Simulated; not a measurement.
**How many bands does the GW gap of SrZrS3 (Pnma) need?**

Wanted: a G0W0 gap for SrZrS3 (Pnma) that is converged in bands and cutoff, or an estimate of the limit.

Calculated with an electronic-structure code; G0W0 on LDA, plane waves, PAW.

**1. The starting structure**

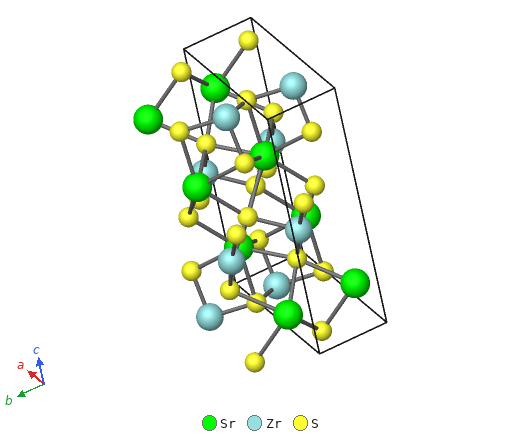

Start, viewed from a free direction; strontium green, zirconium light teal, sulfur yellow. 1×2×1 cells are drawn.

Geometry: measured lattice cell, ions relaxed with LDA; the structure entry is the Materials Project's. The runs that relaxed it are not among those shown. The default PAW set here is soft_2. Its files were made with PBE.

**2. 221 empty bands, screening to 36 eV**

G0W0 replaces the xc potential by the self-energy, built once from these orbitals. Only a window of levels is corrected, while the sums run over the empty bands that the input names.

The input, input.yaml:

```yaml
crystal:
  lattice:
    - [8.504, 0.0, 0.0]
    - [0.0, 3.82, 0.0]
    - [0.0, 0.0, 13.917]
  atoms:
    - { symbol: Sr, position: [0.0639569383, 0.25, 0.1809669861] }
    - { symbol: Sr, position: [0.9360430617, 0.75, 0.8190330139] }
    - { symbol: Sr, position: [0.5639569383, 0.25, 0.3190330139] }
    - { symbol: Sr, position: [0.4360430617, 0.75, 0.6809669861] }
    - { symbol: Zr, position: [0.6733195468, 0.75, 0.0554089213] }
    - { symbol: Zr, position: [0.1733195468, 0.75, 0.4445910787] }
    - { symbol: Zr, position: [0.8266804532, 0.25, 0.5554089213] }
    - { symbol: Zr, position: [0.3266804532, 0.25, 0.9445910787] }
    - { symbol: S, position: [0.6626736242, 0.75, 0.4842720432] }
    - { symbol: S, position: [0.2073510717, 0.25, 0.7845789962] }
    - { symbol: S, position: [0.4866046753, 0.25, 0.1053468256] }
    - { symbol: S, position: [0.9866046753, 0.25, 0.3946531744] }
    - { symbol: S, position: [0.3373263758, 0.25, 0.5157279568] }
    - { symbol: S, position: [0.0133953247, 0.75, 0.6053468256] }
    - { symbol: S, position: [0.1626736242, 0.75, 0.0157279568] }
    - { symbol: S, position: [0.7073510717, 0.25, 0.7154210038] }
    - { symbol: S, position: [0.2926489283, 0.75, 0.2845789962] }
    - { symbol: S, position: [0.7926489283, 0.75, 0.2154210038] }
    - { symbol: S, position: [0.8373263758, 0.25, 0.9842720432] }
    - { symbol: S, position: [0.5133953247, 0.75, 0.8946531744] }
kpoints:
  mp_grid: { grid: [2, 4, 2] }
hamiltonian:
  xc: lda
scf:
  occupations: { method: fixed }
gw:
  n_empty_bands: 221
  ecut_chi: 36
  qp_bands: [v2, c2]
  qp_kpoints: band_edges
  screening: { model: contour_deformation }
```

Command:

```bash
> dft run input.yaml --threads 32 --pin off --max-ram 129024MiB --backend cuda --events-out ev --progress --plain --runs-dir out --devices 1 --max-vram 157GiB  # rebuilt from the run's record
```

Numbers of over 12 decimals in the logs are rounded to 6 here.

Log:

```text
GPUs: using 1 of 1 available (devices: 1).
Engine: dft, aarch64-unknown-linux-gnu
Pseudopotentials: kind: paw
Pseudopotential: Sr, paw, valence charge 10, recommended cutoff 420 eV (normal), Sr.paw
Pseudopotential: Zr, paw, valence charge 12, recommended cutoff 420 eV (normal), Zr.paw
Pseudopotential: S, paw, valence charge 6, recommended cutoff 420 eV (normal), S.paw
Functional definition: SPW92
  exchange = slater_x
  correlation = pw_c
device memory: the entry about to start is reckoned to put 13.6 GiB on a device that reports 182.5 GiB free (of which the cap on the GPU budget leaves the run 157.0 GiB)
GPU FFT provider: cuFFT
GPU libraries: cuBLAS 13.8.1, cuFFT 12.4.0, cuSOLVER 12.3.2
GPU matrix products: emulated (plane waves: as basis.precision tells), large ones in fixed point in workspaces of 1.00 GiB
Crystal: 20 atoms, lattice volume = 452.098 Å³
Basis set: ecut = 420 eV, 8843 PW (Γ)
Bands: 100, of which v1, the nominal top of the filled ones, is band 80 counted from 1 (79 counted from 0)
Symmetry: 8 space group operations
Space group: Pnma (ITA 62), of the structure as read, at distance tolerance 7.7e-5 Å
k-points: 12 of 16
Non-local potential: Sr, projectors of the file, l = 0: 3, l = 1: 2, l = 2: 2
Non-local potential: Zr, projectors of the file, l = 0: 3, l = 1: 2, l = 2: 2, l = 3: 2
Non-local potential: S, projectors of the file, l = 0: 2, l = 1: 2, l = 2: 2
PAW form: soft (Blöchl's): semilocal exchange-correlation on the pseudo side does not see the compensation charge
PAW frozen core: Sr, regenerated for the run's functional, and the local potential with it (the file was generated under x = pbe(κ = 0.804, μ = 0.219515), c = pbe(β = 0.066725))
PAW frozen core: Zr, regenerated for the run's functional, and the local potential with it (the file was generated under x = pbe(κ = 0.804, μ = 0.219515), c = pbe(β = 0.066725))
PAW frozen core: S, regenerated for the run's functional, and the local potential with it (the file was generated under x = pbe(κ = 0.804, μ = 0.219515), c = pbe(β = 0.066725))
PAW one-centre angular grid: Sr, 110 points (default); XC on 64 Gauss nodes
PAW one-centre angular grid: Zr, 590 points (default); XC on 64 Gauss nodes
PAW one-centre angular grid: S, 110 points (default); XC on 64 Gauss nodes
Initial density: superposition of atomic densities (neutral atoms: chi_scale 0, normalization atom), corrected by the library's trained network
Initial wavefunctions: pseudopotential atomic-orbital guess
GPU buffer pool allocated for 155520 grid points (all kernels)
GPU transforms: local potential and band sums: pruned to the plane-wave sphere, on 60×25×96
Functional: x = slater, c = lda
SCF iter   1: F=—  HF=-40559.130774 eV  |F-HF|=—  |Δ(HF+E_count)|=         —  Δρ=6.08e-3  dr2=1.85e-1  ethr=1.77e-3  ⟨swp⟩=5.1  Hψ=4646  notcnv=0  defer=206
preconditioner: auto → Resta (q_TF=auto, 2.295 Å⁻¹)  ε∞=4.7  [insulator: Δε(μ)=0.291 eV  Ē_g=9.986 eV  n_scr=102 (ndim 8)  ℏωp=19.1 eV  f_vac=0.000  ε∞_Penn≈4.7]
SCF iter   2: F=—  HF=-40559.095129 eV  |F-HF|=—  |Δ(HF+E_count)|=   3.56e-2  Δρ=2.92e-3  dr2=3.42e-2  ethr=1.16e-4  ⟨swp⟩=2.0  Hψ=1812  notcnv=0  defer=212
SCF iter   3: F=—  HF=-40559.087646 eV  |F-HF|=—  |Δ(HF+E_count)|=   7.48e-3  Δρ=1.24e-3  dr2=7.04e-3  ethr=2.14e-5  ⟨swp⟩=3.0  Hψ=1478  notcnv=0  defer=212
SCF iter   4: F=—  HF=-40559.086049 eV  |F-HF|=—  |Δ(HF+E_count)|=   1.60e-3  Δρ=1.77e-4  dr2=1.58e-4  ethr=4.40e-6  ⟨swp⟩=2.1  Hψ=1512  notcnv=0  defer=212
SCF iter   5: F=—  HF=-40559.086030 eV  |F-HF|=—  |Δ(HF+E_count)|=   1.87e-5  Δρ=5.19e-5  dr2=1.91e-5  ethr=9.89e-8  ⟨swp⟩=2.0  Hψ=1967  notcnv=0  defer=202
SCF iter   6: F=—  HF=-40559.086028 eV  |F-HF|=—  |Δ(HF+E_count)|=   1.97e-6  Δρ=1.53e-5  dr2=1.59e-6  ethr=1.19e-8  ⟨swp⟩=2.0  Hψ=1569  notcnv=0  defer=192
SCF iter   7: F=—  HF=-40559.086028 eV  |F-HF|=—  |Δ(HF+E_count)|=   1.02e-7  Δρ=4.00e-6  dr2=1.43e-7  ethr=9.92e-10  ⟨swp⟩=2.0  Hψ=1557  notcnv=0  defer=192
SCF iter   8: F=-40559.086028 eV  HF=-40559.086028 eV  |F-HF|=4.29e-9  |Δ(HF+E_count)|=   1.31e-8  Δρ=1.33e-6  dr2=1.01e-8  ethr=6.25e-11  ⟨swp⟩=14.8  Hψ=6383  notcnv=0
SCF 1 converged in 8 iterations: F = -40559.086028 eV  dr2 = 1.01e-8
  greatest PAW one-centre occupation: 0.997 electrons in one spin orbital (limit 2), on the Zr atom at site 7 (counted from 0), in its partial waves of l = 0
device memory: the entry about to start is reckoned to put 16.3 GiB (of the 17.1 GiB reckoned in all, the device holds 0.8 GiB already) on a device that reports 181.7 GiB free (of which the cap on the GPU budget leaves the run 156.2 GiB)
NSCF: frozen V_eff on 12 k-points
the band table was solved once the SCF had ended and its energy, with any forces and stress, was formed, with the checks that follow a solve (4783 applications of the Hamiltonian). They found nothing against the state; the energy, forces and stress were not computed again (output.eigenvalues in the input reference)
device memory: the entry about to start is reckoned to put 16.0 GiB on a device that reports 182.5 GiB free (of which the cap on the GPU budget leaves the run 157.0 GiB)
NSCF: frozen V_eff on 12 k-points
G₀W₀ screening: q 1/12
[... further progress lines ...]
SCF converged after 8 iterations
Free energy (F): -40559.086028 eV
Harris-Foulkes:  -40559.086028 eV  (|F-HF|=4.29e-9)
Internal energy: -40559.086028 eV  (E = F + TS)
E sigma→0 (E₀):  -40559.086028 eV
Fermi energy:    7.930449 eV
--- Per-component energies (eV) ---
  E_band       = -910.630069
  E_kinetic    = 3607.004719
  E_local      = -7336.296358  (includes V_loc(G=0)·N_el)
  E_nonlocal   = 1502.964643
  E_hartree    = 2179.964443
  E_xc         = -2492.632933
  E_vxc        = -2474.461128  (∫ρ·V_xc dr)
  E_paw        = -28607.786808  (= ΣΔE_a)
  E_vpaw       = -569.772075  (= ΣTr[D̂ρ^β])
  E_aug_tail   = 0.000101  (compensation charges beyond the density's cutoff)
  E_ewald      = -9416.800351
  E_core_change = 4.496516  (= ΣΔE_core)
  E_smearing   = -0.000000  (= −TS)
  E_closure    = 0.000000  (closes the sum)
  Σ components = -40559.086028   (vs F -40559.086028, Δ=0.00e0)
--- Band table (eV; the first three rows and the last of 12) ---
[... rows of the band table ...]
--- G₀W₀: contour deformation, 7 samples at zero and on the imaginary axis and 1 off it, 16 q-points, 221 empty bands' worth ---
  eigenvalues of the whole cell's RPA ε∞ on this k-mesh (on a slab, of 1 + 4πα/V) = 7.2507, 7.5421, 10.7027; static W/v taken at q = 0 is 0.109124
  bands read: the sum over 301 bands ends inside a degenerate multiplet in 10 slots, whose members it reads at an even weight; the widest, k=10: bands 301 to 304 (counted from 1) at 1/4 each
  gw.qp_kpoints: band_edges: 7 of 12 stored k-points solved, in 1 pass; an edge of the gap read off the rows below is read off those points alone
    valence top: of the k-points left out ik 2 came nearest to being solved in a further pass, in band 80 (counted from 1, as in the quasiparticle table): it holds the edge there only if its correction is more favourable than any solved in that band by at least 0.734 eV; those differ by 0.149 eV
    conduction bottom: of the k-points left out ik 2 came nearest to being solved in a further pass, in band 81 (counted from 1, as in the quasiparticle table): it holds the edge there only if its correction is more favourable than any solved in that band by at least 1.034 eV; those differ by 0.178 eV
    ik  band        ε_KS         Σx   Σc(E_QP)       V_xc       Z   E_QP_lin       E_QP  E_QP is
     0    79      7.7069   -17.7112     2.3840   -15.6203  0.7509     7.9983     8.0000  root
     0    80      7.9304   -18.0322     2.3401   -16.0246  0.7553     8.2610     8.2629  root
     0    81      8.3034    -8.6500    -3.7135   -13.5006  0.7707     9.4713     9.4405  root
     0    82      8.6335    -9.6807    -3.7115   -14.5686  0.7604     9.8404     9.8100  root
     1    79      7.8108   -17.8220     2.3355   -15.8032  0.7534     8.1257     8.1275  root
     1    80      7.8108   -17.8220     2.3355   -15.8032  0.7534     8.1257     8.1275  root
     1    81      8.4491    -9.0693    -3.7317   -13.9613  0.7666     9.6402     9.6095  root
     1    82      8.4491    -9.0693    -3.7317   -13.9613  0.7666     9.6402     9.6095  root
     4    79      6.8240   -18.1097     2.7628   -15.5320  0.7452     7.0082     7.0091  root
     4    80      6.8240   -18.1097     2.7628   -15.5320  0.7452     7.0082     7.0091  root
     4    81      9.2262    -9.8826    -3.8880   -15.0360  0.7606    10.5351    10.4916  root
     4    82      9.2262    -9.8826    -3.8880   -15.0360  0.7606    10.5351    10.4916  root
     5    79      6.8678   -17.7242     2.6817   -15.2261  0.7427     7.0505     7.0514  root
     5    80      6.8678   -17.7242     2.6817   -15.2261  0.7427     7.0505     7.0514  root
     5    81      9.3178    -9.8782    -3.9978   -15.1688  0.7591    10.6566    10.6107  root
     5    82      9.3178    -9.8782    -3.9978   -15.1688  0.7591    10.6566    10.6107  root
     6    79      7.1470   -17.8609     2.4624   -15.6560  0.7526     7.4032     7.4045  root
     6    80      7.1470   -17.8609     2.4624   -15.6560  0.7526     7.4032     7.4045  root
     6    81      8.8337    -9.3610    -4.0317   -14.6392  0.7594    10.1178    10.0802  root
     6    82      8.8337    -9.3610    -4.0317   -14.6392  0.7594    10.1178    10.0802  root
     7    79      7.3289   -18.1595     2.5417   -15.8751  0.7550     7.5849     7.5862  root
     7    80      7.3289   -18.1595     2.5417   -15.8751  0.7550     7.5849     7.5862  root
     7    81      8.8835    -9.5710    -4.0439   -14.8737  0.7564    10.1778    10.1424  root
     7    82      8.8835    -9.5710    -4.0439   -14.8737  0.7564    10.1778    10.1424  root
     8    79      7.2068   -17.8792     2.5467   -15.5653  0.7509     7.4386     7.4397  root
     8    80      7.2068   -17.8792     2.5467   -15.5653  0.7509     7.4386     7.4397  root
     8    81      9.3826   -10.0139    -4.0576   -15.3861  0.7573    10.7431    10.6973  root
     8    82      9.3826   -10.0139    -4.0576   -15.3861  0.7573    10.7431    10.6973  root
```

It took 8.2 s on 1 × NVIDIA GB200 with 32 threads of Arm Neoverse V2, shared host; peak memory 2.1 GiB.

Reading the cycles: dr2 is the Hartree energy of the density residual (eV), the measure of convergence; HF is the Harris–Foulkes estimate of the energy, which meets the free energy F at convergence.

This step gave:

```yaml
bands_summed: 301
rpa_eps_infinity_on_this_mesh_eigenvalues: 7.251, 7.542, 10.70
plane_waves_in_the_screening_matrix: 207
q_points_in_the_mesh: 16
g0w0_gap_on_the_mesh: 1.178 eV
k_of_the_valence_top: 0, 0, 0
k_of_the_conduction_bottom: 0, 0, 0
starting_gap_on_the_mesh: 0.3730 eV
z_at_the_valence_top: 0.7553
z_at_the_conduction_bottom: 0.7707
least_direct_g0w0_gap_on_the_computed_points: 1.178 eV
```

The gap on the mesh goes from 0.37 eV to 1.18 eV, a correction of +0.80 eV. Between the two edge states, bare exchange in place of the xc potential would open the gap by 6.86 eV, and correlation takes back 6.05 eV.

**3. 627 empty bands, screening to 72 eV**

Another rung: the empty bands reach about as high as the screening cutoff, so the two stay in balance.

input.yaml: that of step 2 with these lines changed.

```diff
@@ -33,4 +33,4 @@
 gw:
-  n_empty_bands: 221
-  ecut_chi: 36
+  n_empty_bands: 627
+  ecut_chi: 72
   qp_bands: [v2, c2]
```

Log:

```text
GPUs: using 1 of 1 available (devices: 1).
[...]
GPU FFT provider: cuFFT
GPU libraries: cuBLAS 13.8.1, cuFFT 12.4.0, cuSOLVER 12.3.2
[...]
Crystal: 20 atoms, lattice volume = 452.098 Å³
Basis set: ecut = 420 eV, 8843 PW (Γ)
Bands: 100, of which v1, the nominal top of the filled ones, is band 80 counted from 1 (79 counted from 0)
Symmetry: 8 space group operations
[...]
k-points: 12 of 16
[...]
GPU buffer pool allocated for 155520 grid points (all kernels)
[...]
SCF iter   1: F=—  HF=-40559.130774 eV  |F-HF|=—  |Δ(HF+E_count)|=         —  Δρ=6.08e-3  dr2=1.85e-1  ethr=1.77e-3  ⟨swp⟩=5.1  Hψ=4646  notcnv=0  defer=206
[...]
SCF iter   8: F=-40559.086028 eV  HF=-40559.086028 eV  |F-HF|=4.29e-9  |Δ(HF+E_count)|=   1.31e-8  Δρ=1.33e-6  dr2=1.01e-8  ethr=6.25e-11  ⟨swp⟩=14.8  Hψ=6383  notcnv=0
SCF 1 converged in 8 iterations: F = -40559.086028 eV  dr2 = 1.01e-8
[...]
NSCF: frozen V_eff on 12 k-points
[...]
G₀W₀ screening: q 1/12
[... further progress lines ...]
SCF converged after 8 iterations
Free energy (F): -40559.086028 eV
[...]
Internal energy: -40559.086028 eV  (E = F + TS)
E sigma→0 (E₀):  -40559.086028 eV
Fermi energy:    7.930449 eV
[...]
--- Band table (eV; the first three rows and the last of 12) ---
[... rows of the band table ...]
[...]
0    79      7.7069   -17.7112     1.9870   -15.6203  0.7398     7.6028     7.6030  root
     0    80      7.9304   -18.0322     1.9235   -16.0246  0.7440     7.8462     7.8464  root
     0    81      8.3034    -8.6500    -4.0859   -13.5006  0.7640     9.0803     9.0680  root
     0    82      8.6335    -9.6807    -4.1172   -14.5686  0.7524     9.4172     9.4042  root
     1    79      7.8108   -17.8220     1.9287   -15.8032  0.7422     7.7206     7.7208  root
     1    80      7.8108   -17.8220     1.9287   -15.8032  0.7422     7.7206     7.7208  root
     1    81      8.4491    -9.0693    -4.1200   -13.9613  0.7594     9.2345     9.2211  root
     1    82      8.4491    -9.0693    -4.1200   -13.9613  0.7594     9.2345     9.2211  root
[...]
8    79      7.2068   -17.8792     2.1619   -15.5653  0.7405     7.0543     7.0548  root
     8    80      7.2068   -17.8792     2.1619   -15.5653  0.7405     7.0543     7.0548  root
     8    81      9.3826   -10.0139    -4.4976   -15.3861  0.7487    10.2773    10.2572  root
     8    82      9.3826   -10.0139    -4.4976   -15.3861  0.7487    10.2773    10.2572  root
```

Elapsed: 18 s, on 1 × NVIDIA GB200 with 32 threads; peak memory 3.8 GiB.

Numbers from this step:

| Quantity | Value |
| --- | --- |
| bands summed | 707 |
| RPA ε∞ on this mesh (eigenvalues) | 7.171, 7.464, 10.57 |
| plane waves in the screening matrix | 641 |
| q-points in the mesh | 16 |
| G0W0 gap on the mesh | 1.222 eV |
| k of the valence top | 0, 0, 0 |
| k of the conduction bottom | 0, 0, 0 |
| starting gap on the mesh | 0.3730 eV |
| Z at the valence top | 0.7440 |
| Z at the conduction bottom | 0.7640 |
| least direct G0W0 gap on the computed points | 1.222 eV |

Against the run with 2×4×2 mesh, 221 empty bands, screening to 36 eV, the gap moves by +0.04 eV.

**4. 1349 empty bands, screening to 120 eV**

input.yaml: that of step 3 with these lines changed.

```diff
@@ -33,4 +33,4 @@
 gw:
-  n_empty_bands: 627
-  ecut_chi: 72
+  n_empty_bands: 1349
+  ecut_chi: 120.0
   qp_bands: [v2, c2]
```

Log:

```text
GPUs: using 1 of 1 available (devices: 1).
[...]
GPU FFT provider: cuFFT
GPU libraries: cuBLAS 13.8.1, cuFFT 12.4.0, cuSOLVER 12.3.2
[...]
Crystal: 20 atoms, lattice volume = 452.098 Å³
Basis set: ecut = 420 eV, 8843 PW (Γ)
Bands: 100, of which v1, the nominal top of the filled ones, is band 80 counted from 1 (79 counted from 0)
Symmetry: 8 space group operations
[...]
k-points: 12 of 16
[...]
1    82      8.4491    -9.0693    -4.2938   -13.9613  0.7568     9.0556     9.0474  root
[...]
8    79      7.2068   -17.8792     1.9072   -15.5653  0.7367     6.7961     6.8002  root
     8    80      7.2068   -17.8792     1.9072   -15.5653  0.7367     6.7961     6.8002  root
     8    81      9.3826   -10.0139    -4.6975   -15.3861  0.7456    10.0692    10.0573  root
     8    82      9.3826   -10.0139    -4.6975   -15.3861  0.7456    10.0692    10.0573  root
[key lines of the parts left out:]
SCF converged after 8 iterations
Free energy (F): -40559.086028 eV
Fermi energy:    7.930449 eV
```

Elapsed: 51 s, on 1 × NVIDIA GB200 with 32 threads; peak memory 7.6 GiB.

Numbers from this step:

| Quantity | Value |
| --- | --- |
| bands summed | 1429 |
| RPA ε∞ on this mesh (eigenvalues) | 7.158, 7.453, 10.56 |
| plane waves in the screening matrix | 1349 |
| G0W0 gap on the mesh | 1.332 eV |
| k of the valence top | 0, 0, 0 |
| k of the conduction bottom | 0, 0, 0 |
| starting gap on the mesh | 0.3730 eV |
| least direct G0W0 gap on the computed points | 1.332 eV |

Against the run with 2×4×2 mesh, 627 empty bands, screening to 72 eV, the gap moves by +0.11 eV.

**5. Changing the frequency model: 2×4×2 mesh, 627 empty bands, screening to 72 eV, plasmon pole**

A plasmon pole stands in for the full frequency dependence of the screening; this run shows what that costs in accuracy. Bands and cutoff differ from the step before, so it is read against an earlier run that matches them.

input.yaml: that of step 4 with these lines changed.

```diff
@@ -33,6 +33,6 @@
 gw:
-  n_empty_bands: 1349
-  ecut_chi: 120.0
+  n_empty_bands: 627
+  ecut_chi: 72
   qp_bands: [v2, c2]
   qp_kpoints: band_edges
-  screening: { model: contour_deformation }
+  screening: { model: godby_needs }
```

Log:

```text
GPUs: using 1 of 1 available (devices: 1).
[...]
GPU FFT provider: cuFFT
GPU libraries: cuBLAS 13.8.1, cuFFT 12.4.0, cuSOLVER 12.3.2
[...]
Crystal: 20 atoms, lattice volume = 452.098 Å³
Basis set: ecut = 420 eV, 8843 PW (Γ)
Bands: 100, of which v1, the nominal top of the filled ones, is band 80 counted from 1 (79 counted from 0)
Symmetry: 8 space group operations
[...]
k-points: 12 of 16
[...]
1    82      8.4491    -9.0693    -4.0916   -13.9613  0.7894     9.2533     9.2496  root
[...]
8    79      7.2068   -17.8792     2.1679   -15.5653  0.7756     7.0607     7.0609  root
     8    80      7.2068   -17.8792     2.1679   -15.5653  0.7756     7.0607     7.0609  root
     8    81      9.3826   -10.0139    -4.4394   -15.3861  0.7836    10.3206    10.3155  root
     8    82      9.3826   -10.0139    -4.4394   -15.3861  0.7836    10.3206    10.3155  root
[key lines of the parts left out:]
SCF converged after 8 iterations
Free energy (F): -40559.086028 eV
Fermi energy:    7.930449 eV
```

It took 16 s on 1 × NVIDIA GB200 with 32 threads; peak memory 3.7 GiB; 84 s of CPU time.

This step gave:

```yaml
bands_summed: 707
plasmon_pole_fit_frequency: 22.09 eV
rpa_eps_infinity_on_this_mesh_eigenvalues: 7.171, 7.464, 10.57
plane_waves_in_the_screening_matrix: 641
g0w0_gap_on_the_mesh: 1.224 eV
k_of_the_valence_top: 0, 0, 0
k_of_the_conduction_bottom: 0, 0, 0
starting_gap_on_the_mesh: 0.3730 eV
least_direct_g0w0_gap_on_the_computed_points: 1.224 eV
```

Against the run with 2×4×2 mesh, 627 empty bands, screening to 72 eV, the gap moves by +0.002 eV.

(Part 1 of 2 ends here.)

[Paths, hosts, dates, memory and timing lines, banners, echoed tables and standing remarks are left out of the program output.]

[Logs are printed without paths, hosts, clocks, repeated set-up lines and the standing remarks that a program may print on its own settings, such as how far it seeks lower states.]

[Runs of the session that timed out or met a known fault of the program may be left out.]

[Cells called generated may have been cut or substituted from an entry of the Crystallography Open Database or the Materials Project.]

[Hosts, paths, dates, database ids (printed as entryN), source tags and the programs' standing remarks are cut or masked in the printed files.]
